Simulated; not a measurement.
# H6PbCBr3N: from the listed structure to its properties, part 3 of 4

Aim: for H6PbCBr3N, find the equilibrium cell and see whether it has a gap, which orbitals make up the states near it and how charge is shared.

DFT LDA, scalar-relativistic, plane waves, PAW.

## 4. Relaxing cell and atoms

input.yaml

```yaml
crystal:
  lattice:
    - [5.7779868013, 0.0, 0.0105414868]
    - [0.0, 5.7275235988, 0.0]
    - [0.0033503023, 0.0, 5.941603025]
  atoms:
    - { symbol: H, position: [0.2308355026, 0.8519692786, 1.012136103] }
    - { symbol: H, position: [0.1310255837, 0.0, 0.2348165468] }
    - { symbol: H, position: [0.8107725989, 0.8424337783, 0.0098405018] }
    - { symbol: H, position: [0.9241594734, 0.0, 0.7723548611] }
    - { symbol: H, position: [0.8107725989, 0.1575662217, 0.0098405018] }
    - { symbol: H, position: [0.2308355026, 0.1480307214, 1.012136103] }
    - { symbol: Pb, position: [0.478636576, 0.5, 0.4894320722] }
    - { symbol: C, position: [0.9051962773, 0.0, 0.9565488207] }
    - { symbol: Br, position: [0.4406861578, 0.5, 0.9854038985] }
    - { symbol: Br, position: [0.4083374782, 0.0, 0.5503013923] }
    - { symbol: Br, position: [0.9716984694, 0.5, 0.4030050646] }
    - { symbol: "N", position: [0.1354777812, 0.0, 0.0593241343] }
basis:
  ecutwfc: 420
kpoints:
  mp_grid: { grid: [6, 6, 6] }
hamiltonian:
  xc: lda
scf:
  occupations: { method: gaussian, width: 0.02 }
output:
  forces: true
  stress: true
  eigenvalues: true
relax:
  adjacent_minimum: "off"
  f_tol: 0.005
  max_steps: 80
  cell: { stress_tol: 0.05 }
```

Started as:

```bash
> dft run input.yaml --threads 8 --pin off --max-ram 22528MiB --backend cpu --events-out ev --progress --plain --runs-dir out
```

The log of the run:

```text
Warning: RAYON_NUM_THREADS=8 ignored (pool sized by the plan → 8); use --threads N
Engine: dft, x86_64-unknown-linux-gnu
Pseudopotentials: kind: paw
Pseudopotential: H, paw, valence charge 1, recommended cutoff 420 eV (normal), H.paw
Pseudopotential: Pb, paw, valence charge 14, recommended cutoff 420 eV (normal), Pb.paw
Pseudopotential: C, paw, valence charge 4, recommended cutoff 420 eV (normal), C.paw
Pseudopotential: Br, paw, valence charge 7, recommended cutoff 420 eV (normal), Br.paw
Pseudopotential: N, paw, valence charge 5, recommended cutoff 420 eV (normal), N.paw
Functional definition: SPW92
  exchange = slater_x
  correlation = pw_c
Crystal: 12 atoms, lattice volume = 196.629 Å³
Basis set: ecut = 420 eV, 3843 PW (Γ)
Bands: 37, of which v1, the nominal top of the filled ones, is band 25 counted from 1 (24 counted from 0)
Symmetry: 2 space group operations
Space group: Pm (ITA 6), of the structure as read, at distance tolerance 5.8e-5 Å
k-points: 80 of 216 (time reversal used)
Non-local potential: H, projectors of the file, l = 0: 2, l = 1: 1
Non-local potential: Pb, projectors of the file, l = 0: 2, l = 1: 2, l = 2: 2, l = 3: 2
Non-local potential: C, projectors of the file, l = 0: 2, l = 1: 2, l = 2: 1
Non-local potential: Br, projectors of the file, l = 0: 2, l = 1: 2, l = 2: 2
Non-local potential: N, projectors of the file, l = 0: 2, l = 1: 2, l = 2: 1
PAW form: soft (Blöchl's): semilocal exchange-correlation on the pseudo side does not see the compensation charge
PAW frozen core: Pb, regenerated for the run's functional, and the local potential with it (the file was generated under x = pbe(κ = 0.804, μ = 0.2195149727645171), c = pbe(β = 0.06672455060314922))
PAW frozen core: C, regenerated for the run's functional, and the local potential with it (the file was generated under x = pbe(κ = 0.804, μ = 0.2195149727645171), c = pbe(β = 0.06672455060314922))
PAW frozen core: Br, regenerated for the run's functional, and the local potential with it (the file was generated under x = pbe(κ = 0.804, μ = 0.2195149727645171), c = pbe(β = 0.06672455060314922))
PAW frozen core: N, regenerated for the run's functional, and the local potential with it (the file was generated under x = pbe(κ = 0.804, μ = 0.2195149727645171), c = pbe(β = 0.06672455060314922))
PAW one-centre angular grid: H, 110 points (default); XC on 64 Gauss nodes
PAW one-centre angular grid: Pb, 590 points (default); XC on 64 Gauss nodes
PAW one-centre angular grid: C, 110 points (default); XC on 64 Gauss nodes
PAW one-centre angular grid: Br, 110 points (default); XC on 64 Gauss nodes
PAW one-centre angular grid: N, 110 points (default); XC on 64 Gauss nodes
Initial density: superposition of atomic densities (neutral atoms: chi_scale 0, normalization atom), corrected by the library's trained network
Initial wavefunctions: pseudopotential atomic-orbital guess
Functional: x = slater, c = lda
SCF iter   1: F=—  HF=-20400.396774 eV  |F-HF|=—  |Δ(HF+E_count)|=         —  Δρ=6.80e-3  dr2=5.12e-2  ethr=1.77e-3  ⟨swp⟩=7.8  Hψ=15892  notcnv=0  defer=65
preconditioner: auto → Resta (q_TF=auto, 2.172 Å⁻¹)  ε∞=2.6  [insulator: Δε(μ)=1.929 eV  Ē_g=14.719 eV  σ=0.020 eV  W_gap=1.00  n_scr=28 (ndim 8)  ℏωp=18.7 eV  f_vac=0.084  D(μ)=0.00/eV (n_scr^D=0)  ε∞_Penn≈2.6]
SCF iter   2: F=—  HF=-20400.386330 eV  |F-HF|=—  |Δ(HF+E_count)|=   1.04e-2  Δρ=3.07e-3  dr2=1.21e-2  ethr=1.02e-4  ⟨swp⟩=2.0  Hψ=5723  notcnv=0  defer=470
SCF iter   3: F=—  HF=-20400.382864 eV  |F-HF|=—  |Δ(HF+E_count)|=   3.47e-3  Δρ=5.29e-4  dr2=4.96e-4  ethr=2.41e-5  ⟨swp⟩=2.1  Hψ=4067  notcnv=0  defer=474
SCF iter   4: F=—  HF=-20400.382883 eV  |F-HF|=—  |Δ(HF+E_count)|=   1.94e-5  Δρ=1.62e-4  dr2=5.31e-5  ethr=9.92e-7  ⟨swp⟩=2.0  Hψ=3820  notcnv=0  defer=474
SCF iter   5: F=—  HF=-20400.382896 eV  |F-HF|=—  |Δ(HF+E_count)|=   1.27e-5  Δρ=9.24e-5  dr2=1.49e-5  ethr=1.06e-7  ⟨swp⟩=2.4  Hψ=4329  notcnv=0  defer=474
SCF iter   6: F=—  HF=-20400.382895 eV  |F-HF|=—  |Δ(HF+E_count)|=   1.29e-6  Δρ=1.64e-5  dr2=8.29e-7  ethr=2.97e-8  ⟨swp⟩=2.0  Hψ=4060  notcnv=0  defer=474
SCF iter   7: F=-20400.382895 eV  HF=-20400.382895 eV  |F-HF|=4.08e-9  |Δ(HF+E_count)|=   4.77e-7  Δρ=5.35e-6  dr2=7.29e-8  ethr=2.00e-10  ⟨swp⟩=13.3  Hψ=18106  notcnv=0
SCF 1 converged in 7 iterations: F = -20400.382895 eV  dr2 = 7.29e-8
relax step   1: F+E_penalty+E_count = -20400.38289516 eV  Δ(F+E_penalty+E_count) = +0.000e0 eV  max|allowed force component| = 3.986e-2 eV/Å  Δτ_max = 0.0000 Å  P = -0.146 GPa  Ω = 196.629 Å³  (7 SCF iters, dr2 threshold 1.00e-7 eV, accepted)
Crystal: 12 atoms, lattice volume = 195.098 Å³
Basis set: ecut = 420 eV, 3817 PW (Γ)
Initial density: handed on by an earlier stage of this run
Initial wavefunctions: those handed on with the density
iter 1 solved again at ethr=2.88e-6 eV; its pass at ethr=3.10e-3 eV (dr2=1.44e-3 eV) is discarded
SCF iter   1: F=—  HF=-20400.386408 eV  |F-HF|=—  |Δ(HF+E_count)|=         —  Δρ=7.64e-4  dr2=1.20e-3  ethr=2.88e-6  ⟨swp⟩=3.8  Hψ=16245  notcnv=0
preconditioner: auto → Resta (q_TF=auto, 2.174 Å⁻¹)  ε∞=2.6  [insulator: Δε(μ)=1.849 eV  Ē_g=14.771 eV  σ=0.020 eV  W_gap=1.00  n_scr=28 (ndim 8)  ℏωp=18.8 eV  f_vac=0.066  D(μ)=0.00/eV (n_scr^D=0)  ε∞_Penn≈2.6]
SCF iter   2: F=—  HF=-20400.386088 eV  |F-HF|=—  |Δ(HF+E_count)|=   3.20e-4  Δρ=3.82e-4  dr2=2.55e-4  ethr=2.39e-6  ⟨swp⟩=2.0  Hψ=4809  notcnv=0
SCF iter   3: F=—  HF=-20400.386019 eV  |F-HF|=—  |Δ(HF+E_count)|=   6.84e-5  Δρ=7.35e-5  dr2=1.40e-5  ethr=5.10e-7  ⟨swp⟩=3.0  Hψ=4675  notcnv=0
SCF iter   4: F=—  HF=-20400.386020 eV  |F-HF|=—  |Δ(HF+E_count)|=   2.97e-7  Δρ=2.96e-5  dr2=1.47e-6  ethr=2.81e-8  ⟨swp⟩=2.0  Hψ=4523  notcnv=0
SCF iter   5: F=—  HF=-20400.386020 eV  |F-HF|=—  |Δ(HF+E_count)|=   1.54e-8  Δρ=1.02e-5  dr2=1.86e-7  ethr=2.94e-9  ⟨swp⟩=2.0  Hψ=4783  notcnv=0
SCF iter   6: F=-20400.386020 eV  HF=-20400.386020 eV  |F-HF|=5.91e-9  |Δ(HF+E_count)|=   4.01e-8  Δρ=2.28e-6  dr2=1.08e-8  ethr=1.99e-10  ⟨swp⟩=8.3  Hψ=14754  notcnv=0
SCF 2 converged in 6 iterations: F = -20400.386020 eV  dr2 = 1.08e-8
relax step   2: F+E_penalty+E_count = -20400.38601979 eV  Δ(F+E_penalty+E_count) = -3.125e-3 eV  max|allowed force component| = 1.747e-2 eV/Å  Δτ_max = 0.0238 Å  P = +0.089 GPa  Ω = 195.098 Å³  energy of the carried Pulay correction = +1.764e-3 eV  (6 SCF iters, dr2 threshold 9.93e-8 eV, accepted)
Crystal: 12 atoms, lattice volume = 195.524 Å³
Basis set: ecut = 420 eV, 3825 PW (Γ)
iter 1 solved again at ethr=3.18e-7 eV; its pass at ethr=3.10e-3 eV (dr2=1.59e-4 eV) is discarded
SCF iter   1: F=—  HF=-20400.385914 eV  |F-HF|=—  |Δ(HF+E_count)|=         —  Δρ=3.37e-4  dr2=1.53e-4  ethr=3.18e-7  ⟨swp⟩=3.8  Hψ=14179  notcnv=0
preconditioner: auto → Resta (q_TF=auto, 2.174 Å⁻¹)  ε∞=2.6  [insulator: Δε(μ)=1.857 eV  Ē_g=14.758 eV  σ=0.020 eV  W_gap=1.00  n_scr=28 (ndim 8)  ℏωp=18.8 eV  f_vac=0.067  D(μ)=0.00/eV (n_scr^D=0)  ε∞_Penn≈2.6]
SCF iter   2: F=—  HF=-20400.385876 eV  |F-HF|=—  |Δ(HF+E_count)|=   3.86e-5  Δρ=1.68e-4  dr2=3.72e-5  ethr=3.07e-7  ⟨swp⟩=2.0  Hψ=3106  notcnv=0
SCF iter   3: F=—  HF=-20400.385867 eV  |F-HF|=—  |Δ(HF+E_count)|=   9.21e-6  Δρ=2.02e-5  dr2=1.15e-6  ethr=7.44e-8  ⟨swp⟩=2.0  Hψ=3520  notcnv=0
SCF iter   4: F=—  HF=-20400.385867 eV  |F-HF|=—  |Δ(HF+E_count)|=   1.38e-7  Δρ=9.17e-6  dr2=1.74e-7  ethr=2.30e-9  ⟨swp⟩=2.0  Hψ=4910  notcnv=0
SCF iter   5: F=-20400.385867 eV  HF=-20400.385867 eV  |F-HF|=1.06e-9  |Δ(HF+E_count)|=   5.06e-9  Δρ=2.39e-6  dr2=1.24e-8  ethr=8.00e-11  ⟨swp⟩=9.3  Hψ=15202  notcnv=0
SCF 3 converged in 5 iterations: F = -20400.385867 eV  dr2 = 1.24e-8
relax step   3: F+E_penalty+E_count = -20400.38586684 eV  Δ(F+E_penalty+E_count) = +1.529e-4 eV  max|allowed force component| = 6.628e-3 eV/Å  Δτ_max = 0.0074 Å  P = +0.027 GPa  Ω = 195.524 Å³  energy of the carried Pulay correction = +1.272e-3 eV  (5 SCF iters, dr2 threshold 4.00e-8 eV, accepted)
Crystal: 12 atoms, lattice volume = 195.825 Å³
Basis set: ecut = 420 eV, 3829 PW (Γ)
iter 1 solved again at ethr=4.53e-7 eV; its pass at ethr=3.10e-3 eV (dr2=2.26e-4 eV) is discarded
SCF iter   1: F=—  HF=-20400.385757 eV  |F-HF|=—  |Δ(HF+E_count)|=         —  Δρ=4.22e-4  dr2=2.23e-4  ethr=4.53e-7  ⟨swp⟩=3.2  Hψ=15522  notcnv=0
preconditioner: auto → Resta (q_TF=auto, 2.173 Å⁻¹)  ε∞=2.6  [insulator: Δε(μ)=1.843 eV  Ē_g=14.754 eV  σ=0.020 eV  W_gap=1.00  n_scr=28 (ndim 8)  ℏωp=18.8 eV  f_vac=0.067  D(μ)=0.00/eV (n_scr^D=0)  ε∞_Penn≈2.6]
SCF iter   2: F=—  HF=-20400.385707 eV  |F-HF|=—  |Δ(HF+E_count)|=   4.98e-5  Δρ=2.04e-4  dr2=5.11e-5  ethr=4.47e-7  ⟨swp⟩=2.0  Hψ=4155  notcnv=0
SCF iter   3: F=—  HF=-20400.385696 eV  |F-HF|=—  |Δ(HF+E_count)|=   1.18e-5  Δρ=3.16e-5  dr2=2.26e-6  ethr=1.02e-7  ⟨swp⟩=2.0  Hψ=3520  notcnv=0
SCF iter   4: F=—  HF=-20400.385696 eV  |F-HF|=—  |Δ(HF+E_count)|=   7.98e-7  Δρ=1.14e-5  dr2=3.00e-7  ethr=4.51e-9  ⟨swp⟩=2.0  Hψ=4959  notcnv=0
SCF iter   5: F=—  HF=-20400.385696 eV  |F-HF|=—  |Δ(HF+E_count)|=   2.33e-8  Δρ=5.44e-6  dr2=5.39e-8  ethr=6.00e-10  ⟨swp⟩=2.0  Hψ=4446  notcnv=0
SCF iter   6: F=-20400.385696 eV  HF=-20400.385696 eV  |F-HF|=6.40e-10  |Δ(HF+E_count)|=   3.30e-9  Δρ=1.20e-6  dr2=2.61e-9  ethr=1.44e-11  ⟨swp⟩=5.6  Hψ=13949  notcnv=0
the search or the solves at the SCF's close seem to have found levels that the self-consistency loop had missed (the run counts 1). By its estimate they hold under 1e-12 electrons; where the run keeps them, the occupations were computed again with them
SCF 4 converged in 6 iterations: F = -20400.385696 eV  dr2 = 2.61e-9
relax step   4: F+E_penalty+E_count = -20400.38569632 eV  Δ(F+E_penalty+E_count) = +1.705e-4 eV  max|allowed force component| = 6.893e-3 eV/Å  Δτ_max = 0.0122 Å  P = -0.011 GPa  Ω = 195.825 Å³  energy of the carried Pulay correction = +9.247e-4 eV  (6 SCF iters, dr2 threshold 7.19e-9 eV, accepted)
Crystal: 12 atoms, lattice volume = 195.812 Å³
iter 1 solved again at ethr=3.65e-8 eV; its pass at ethr=3.10e-3 eV (dr2=1.83e-5 eV) is discarded
SCF iter   1: F=—  HF=-20400.385731 eV  |F-HF|=—  |Δ(HF+E_count)|=         —  Δρ=1.26e-4  dr2=1.66e-5  ethr=3.65e-8  ⟨swp⟩=3.0  Hψ=13727  notcnv=0
preconditioner: auto → Resta (q_TF=auto, 2.173 Å⁻¹)  ε∞=2.6  [insulator: Δε(μ)=1.840 eV  Ē_g=14.755 eV  σ=0.020 eV  W_gap=1.00  n_scr=28 (ndim 8)  ℏωp=18.8 eV  f_vac=0.066  D(μ)=0.00/eV (n_scr^D=0)  ε∞_Penn≈2.6]
SCF iter   2: F=—  HF=-20400.385729 eV  |F-HF|=—  |Δ(HF+E_count)|=   1.59e-6  Δρ=6.23e-5  dr2=4.03e-6  ethr=3.32e-8  ⟨swp⟩=1.9  Hψ=3035  notcnv=0
SCF iter   3: F=—  HF=-20400.385727 eV  |F-HF|=—  |Δ(HF+E_count)|=   1.77e-6  Δρ=1.06e-5  dr2=2.00e-7  ethr=8.06e-9  ⟨swp⟩=2.4  Hψ=4247  notcnv=0
SCF iter   4: F=—  HF=-20400.385727 eV  |F-HF|=—  |Δ(HF+E_count)|=   1.55e-8  Δρ=3.46e-6  dr2=2.77e-8  ethr=4.00e-10  ⟨swp⟩=2.0  Hψ=4659  notcnv=0
SCF iter   5: F=—  HF=-20400.385727 eV  |F-HF|=—  |Δ(HF+E_count)|=   2.56e-9  Δρ=1.00e-6  dr2=3.16e-9  ethr=5.54e-11  ⟨swp⟩=2.0  Hψ=4654  notcnv=0
SCF iter   6: F=-20400.385727 eV  HF=-20400.385727 eV  |F-HF|=6.91e-11  |Δ(HF+E_count)|=  7.02e-10  Δρ=2.69e-7  dr2=1.97e-10  ethr=5.94e-12  ⟨swp⟩=7.7  Hψ=12302  notcnv=0
SCF 5 converged in 6 iterations: F = -20400.385727 eV  dr2 = 1.97e-10
relax step   5: F+E_penalty+E_count = -20400.38572730 eV  Δ(F+E_penalty+E_count) = -3.098e-5 eV  max|allowed force component| = 4.941e-3 eV/Å  Δτ_max = 0.0039 Å  P = -0.005 GPa  Ω = 195.812 Å³  energy of the carried Pulay correction = +9.395e-4 eV  (6 SCF iters, dr2 threshold 2.97e-9 eV, accepted)
Initial wavefunctions: pseudopotential atomic-orbital guess (no wavefunctions were taken with the density)
iter 1 solved again at ethr=2.84e-7 eV; its pass at ethr=3.10e-3 eV (dr2=1.42e-4 eV) is discarded
SCF iter   1: F=—  HF=-20400.384825 eV  |F-HF|=—  |Δ(HF+E_count)|=         —  Δρ=3.69e-5  dr2=1.60e-7  ethr=2.84e-7  ⟨swp⟩=4.2  Hψ=26519  notcnv=0
SCF iter   2: F=—  HF=-20400.384828 eV  |F-HF|=—  |Δ(HF+E_count)|=   2.33e-6  Δρ=1.88e-5  dr2=4.14e-8  ethr=3.21e-10  ⟨swp⟩=3.1  Hψ=5574  notcnv=0
SCF iter   3: F=—  HF=-20400.384829 eV  |F-HF|=—  |Δ(HF+E_count)|=   7.44e-7  Δρ=1.48e-6  dr2=3.19e-9  ethr=8.28e-11  ⟨swp⟩=2.0  Hψ=4226  notcnv=0
SCF iter   4: F=-20400.384829 eV  HF=-20400.384829 eV  |F-HF|=1.09e-11  |Δ(HF+E_count)|=  9.13e-10  Δρ=3.77e-7  dr2=8.68e-11  ethr=1.00e-12  ⟨swp⟩=5.7  Hψ=14203  notcnv=0
SCF 6 converged in 4 iterations: F = -20400.384829 eV  dr2 = 8.68e-11
relax step   6: F+E_penalty+E_count = -20400.38482852 eV  Δ(F+E_penalty+E_count) = +8.988e-4 eV  max|allowed force component| = 4.761e-3 eV/Å  Δτ_max = 0.0000 Å  P = -0.010 GPa  Ω = 195.812 Å³  stress off target by 1.90e-2 GPa  SCF on the basis re-selected at this cell (its energy is not comparable with the rows above)  (4 SCF iters)
basis re-selected at this cell: Δ(F+E_penalty+E_count) = +8.988e-4 eV, ΔP = -0.005 GPa vs the last step (what re-selecting the basis moved, of the pressure what is left beyond the Pulay correction that the steps carried, after the strain that the cell walked since its last selection, with what the two solves' SCF thresholds leave and, on support functions, any second-order correction that the steps lacked; it is no measure of the basis error at this ecutwfc). This SCF's stress stands 1.90e-2 GPa from its target on what of the cell is left free (relax.cell.stress_tol is 5.00e-2 GPa) and its largest allowed force component is 4.76e-3 eV/Å (relax.f_tol is 5.00e-3 eV/Å): within both
SCF converged after 4 iterations
Free energy (F): -20400.384829 eV
Harris-Foulkes:  -20400.384829 eV  (|F-HF|=1.09e-11)
Internal energy: -20400.384829 eV  (E = F + TS)
E sigma→0 (E₀):  -20400.384829 eV
Fermi energy:    3.609545 eV
--- Per-component energies (eV) ---
  E_band       = -303.066755
  E_kinetic    = 993.571701
  E_local      = -2972.179024  (includes V_loc(G=0)·N_el)
  E_nonlocal   = 655.053181
  E_hartree    = 1036.127225
  E_xc         = -1161.559343
  E_vxc        = -650.561531  (∫ρ·V_xc dr)
  E_paw        = -16796.102213  (= ΣΔE_a)
  E_vpaw       = -401.198156  (= ΣTr[D̂ρ^β])
  E_aug_tail   = -0.007272  (compensation charges beyond the density's cutoff)
  E_ewald      = -2155.973780
  E_core_change = 0.684697  (= ΣΔE_core)
  E_smearing   = -0.000000  (= −TS)
  E_closure    = -0.000000  (closes the sum)
  Σ components = -20400.384829   (vs F -20400.384829, Δ=0.00e0)
--- Forces (eV/Å), atoms counted from 1 ---
  atom   1  H     -0.00104384     0.00027524    -0.00020963
  atom   2  H     -0.00162945     0.00000000    -0.00405615
  atom   3  H     -0.00041431     0.00110840    -0.00082813
  atom   4  H     -0.00002411    -0.00000000     0.00019372
  atom   5  H     -0.00041431    -0.00110840    -0.00082813
  atom   6  H     -0.00104384    -0.00027524    -0.00020963
  atom   7  Pb     0.00315872     0.00000000     0.00119341
  atom   8  C      0.00000270    -0.00000000     0.00060752
  atom   9  Br     0.00062367     0.00000000    -0.00172166
  atom  10  Br     0.00002869    -0.00000000     0.00056333
  atom  11  Br    -0.00342593    -0.00000000     0.00054712
  atom  12  N      0.00412888    -0.00000000     0.00476234
  max |Σ_I F_I| component: 5.31e-5 eV/Å
--- Stress (GPa, compression-positive) ---
       -0.015824       0.000000       0.004980
        0.000000      -0.003895       0.000000
        0.004980       0.000000      -0.011261
  P = ⅓ Tr σ = -0.0103 GPa (-0.103 kbar)
--- Band table (eV; the first three rows and the last of 80) ---
  k-point 0: bands = ["-16.6764", "-13.8191", "-13.7804", "-13.6393", "-13.6251", "-13.6123", "-11.9959", "-11.3070", "-11.0377", "-9.7099", "-6.3407", "-6.1862", "-4.4033", "-4.1634", "-2.0782", "-2.0027", "-1.4679", "-1.4396", "-1.2065", "0.5138", "0.6310", "0.8091", "0.8705", "1.0864", "1.1780", "6.2880", "7.4260", "7.6395", "7.8558", "8.3247", "8.7217", "8.7289", "9.6227", "9.9906", "10.4314", "10.9472", "11.0098"]
  k-point 1: bands = ["-16.6753", "-13.8104", "-13.7727", "-13.6395", "-13.6256", "-13.6123", "-11.9678", "-11.3703", "-11.0378", "-9.7069", "-6.3383", "-6.1754", "-4.4434", "-4.3511", "-2.0604", "-2.0007", "-1.4195", "-1.2709", "-0.9057", "0.4583", "0.5533", "0.7630", "0.8976", "1.0870", "1.2026", "6.4620", "7.2151", "7.6939", "7.8749", "8.1890", "8.5894", "8.8404", "9.6473", "9.6608", "10.5365", "10.9495", "11.0154"]
  k-point 2: bands = ["-16.6731", "-13.8019", "-13.7473", "-13.6401", "-13.6266", "-13.6123", "-11.8795", "-11.5291", "-11.0381", "-9.7013", "-6.3337", "-6.1550", "-4.7056", "-4.4330", "-2.0324", "-1.9968", "-1.3770", "-1.1554", "-0.0759", "0.3502", "0.3986", "0.7043", "0.9141", "1.0841", "1.3588", "6.0069", "6.8878", "7.7687", "7.8547", "8.2053", "8.8948", "9.1691", "9.5271", "9.7244", "10.3738", "10.6601", "10.7417"]
  k-point 79: bands = ["-16.6627", "-13.7011", "-13.6737", "-13.6463", "-13.6341", "-13.6187", "-11.7573", "-11.5919", "-11.2754", "-9.7544", "-6.2701", "-6.2110", "-6.0960", "-4.3509", "-2.0609", "-1.9755", "-0.3612", "0.0649", "0.1763", "0.6055", "0.7106", "0.9944", "1.3669", "1.3782", "2.6897", "4.6139", "4.6193", "4.8885", "7.7056", "8.8176", "9.1301", "9.4314", "9.6858", "10.0521", "10.4115", "10.8057", "11.0702"]
--- Relaxed structure (5 steps of the walk, 5 accepted, 1 SCFs on fresh bases) ---
  F+E_penalty+E_count = -20400.38482852 eV   max|allowed force component| = 4.761e-3 eV/Å   (the final SCF, on the basis selected at the relaxed cell)
  cell:  # Å, volume = 195.8122 Å³
    - [5.776619947293705, 5.1508190400912735e-18, 0.0337387135096079]
    - [5.115387103683124e-18, 5.728816125208282, -5.2366012876087635e-18]
    - [0.027248226207162395, -5.429339123894917e-18, 5.917151455344759]
  atoms:
    - { symbol: H, position: [0.23097040806048602, 0.8520662905382045, 1.0115097643804456] }
    - { symbol: H, position: [0.12995006385570962, 9.470663116564086e-20, 0.23525815846097065] }
    - { symbol: H, position: [0.8106296654308282, 0.842383479939036, 0.010869514058930317] }
    - { symbol: H, position: [0.9249812644562173, -1.4512102964536023e-19, 0.7717519350145087] }
    - { symbol: H, position: [0.8106296654308282, 0.15761652006096424, 0.010869514058930316] }
    - { symbol: H, position: [0.23097040806048602, 0.14793370946179543, 1.0115097643804456] }
    - { symbol: Pb, position: [0.4752372662170957, 0.49999999999999994, 0.4877232110509286] }
    - { symbol: C, position: [0.9051099547448672, 5.828574529315696e-20, 0.9568305621763191] }
    - { symbol: Br, position: [0.4414797306042567, 0.49999999999999994, 0.984278919515012] }
    - { symbol: Br, position: [0.41427507122568213, -1.0336988763919248e-18, 0.545831778139306] }
    - { symbol: Br, position: [0.9691146992484642, 0.49999999999999994, 0.4097510251762515] }
    - { symbol: N, position: [0.13508580266507736, -9.156787851472009e-20, 0.05895585368795135] }
```

It took 90 s on 8 threads of Intel Xeon at 2.50GHz (Skylake/Cascade Lake), shared host; peak memory 0.98 GiB.

The steps of the relaxation:

| step | energy from step 1 (eV/cell) | largest force component (eV/Å) | pressure (GPa) | volume (Å³) |
| --- | --- | --- | --- | --- |
| 1 | 0.0000 | 0.0399 | -0.15 | 196.63 |
| 2 | -0.0031 | 0.0175 | 0.09 | 195.10 |
| 3 | -0.0030 | 0.0066 | 0.03 | 195.52 |
| 4 | -0.0028 | 0.0069 | -0.01 | 195.82 |
| 5 | -0.0028 | 0.0049 | -0.01 | 195.81 |
| 6 | -0.0019 | 0.0048 | -0.01 | 195.81 |

Step 1 is the start. Step 6 repeats the geometry before it on a plane-wave basis chosen anew for that cell, so its energy need not be comparable with the rows above.

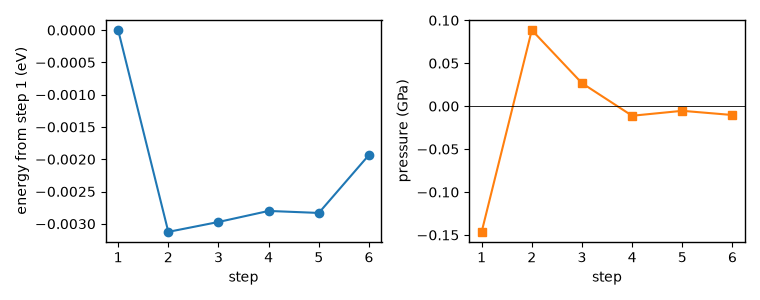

Energy and pressure along the relaxation.

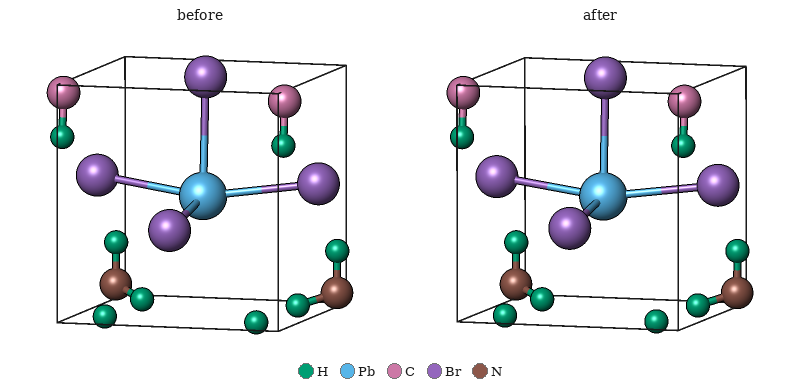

The structure before (left) and after (right) the relaxation, drawn at the same scale. The change is too small to see at this scale.

|  | before | after | change |
| --- | --- | --- | --- |
| a (Å) | 5.778 | 5.777 | 0.0 % |
| b (Å) | 5.728 | 5.729 | 0.0 % |
| c (Å) | 5.942 | 5.917 | -0.4 % |
| β (°) | 89.86 | 89.40 | -0.5 % |
| volume (Å³/atom) | 16.39 | 16.32 | -0.4 % |
| shortest distance (Å) | 1.043 | 1.043 | 0.0 % |
| space group (0.01 Å) | Pm | Pm | same |

Forces and stress were held to the start's 2 operations: a distortion of lower symmetry was not tested.

[end of part 3 of 4]
